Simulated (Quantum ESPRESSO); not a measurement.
# Zone-centre vibrations of Li₂O

Li₂O (space group Fm3̄m, No. 225), a = 4.510 Å. The modes were computed with LDA in Quantum ESPRESSO (a plane-wave cutoff of 816 eV and 8 × 8 × 8 k-points), at the computed lattice constants. Each line is drawn with a width of 10 cm⁻¹, chosen for the plot; the lines are those of transverse modes, and the longitudinal ones of polar modes lie higher.

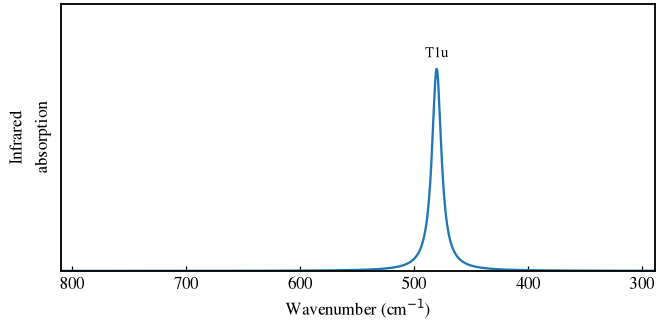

**At which wavenumber is the strongest infrared line?** 479.7 cm⁻¹.

**How many lines does the infrared spectrum show, counting those above 3 % of the strongest?** One, although there are 6 optical modes at the zone centre.

| frequency (cm⁻¹) | modes | symmetry | infrared (strongest = 100) |
| --- | --- | --- | --- |
| 479.7 | 3 | T1u | 100 |
| 559.9 | 3 | T2g | 0 |

Measured cost of this study's runs, whether or not they are used above (LDA, Li2O, 3 atoms, k-mesh 8×8×8, cutoff 60 Ry), on shared hosts:

| program | run | hardware | wall time |
| --- | --- | --- | --- |
| Quantum ESPRESSO's pw.x | SCF | 4 MPI ranks of Arm Neoverse V1 | 3.2 s |
| Quantum ESPRESSO's ph.x | phonons by linear response | 4 MPI ranks of Arm Neoverse V1 | 45 s |
| Quantum ESPRESSO's dynmat.x | zone-centre modes, IR and Raman | 1 thread of Arm Neoverse V1 | 0.46 s |

Each time is that of one step. Some steps read the files of earlier runs, which need not all be listed here.

[This study's Quantum ESPRESSO runs used version 7.5.]
